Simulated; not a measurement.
# SnSe₂: reflectivity and absorption

SnSe₂ (space group P3̄m1, No. 164), a = 3.811 Å and c = 6.136 Å. The response was computed with PBE, from independent transitions between the bands, on a mesh of 9 × 9 × 4 k-points, with Gaussian lines of 0.17 eV full width. The curves follow from the dielectric function for the field across the optic axis.

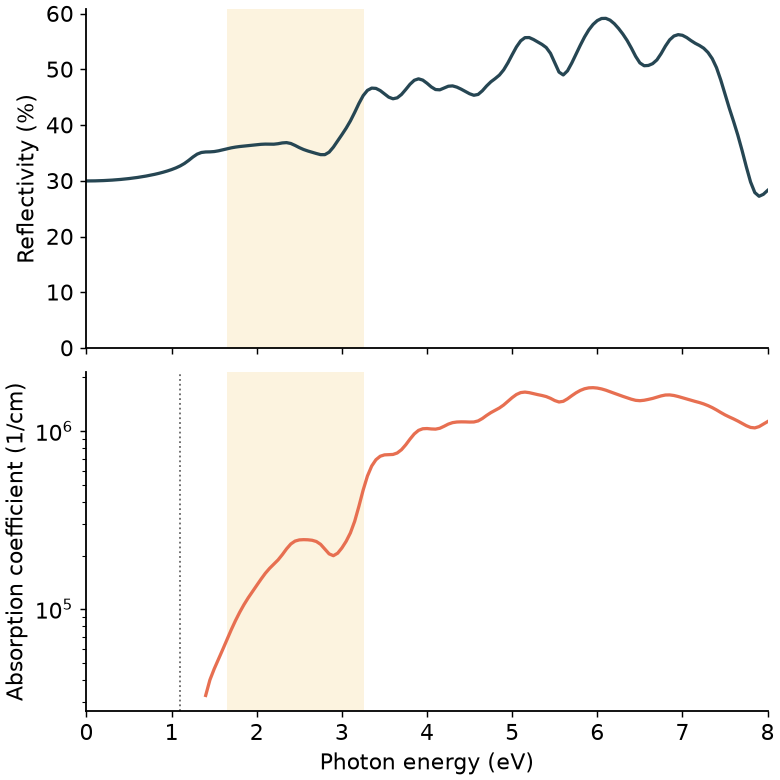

At normal incidence a surface in air reflects 30.0 % of light far below the gap, as long as the ions hold still. The dotted line marks the smallest vertical gap on the mesh, 1.10 eV. The absorption curve is drawn from 1.4 eV on, since nearer the gap the width of the lines shapes it. At 2.5 eV the coefficient is 240000 per cm, so the intensity falls to 1/e within 40.9 nm. Visible light is shaded.

Small bumps, above all near the onset, can be left over from the k-mesh. Excitons are missing, so measured absorption is stronger near its onset. Local fields are left out too. The smallest gap of all, 0.81 eV on the mesh, is indirect; the weak absorption that sets in there needs phonons and is missing here. PBE as a rule gives too small gaps, so direct absorption probably starts at a higher energy in the real crystal. Spin–orbit coupling, sizeable for Sn, isn't included.

Run time: 27 s on 4 threads of AMD EPYC 9R45 (Zen 5), shared host (SCF and optical response, PBE, SnSe2, 3 atoms, k-mesh 7×7×4, cutoff 420 eV, dense mesh 9×9×4).
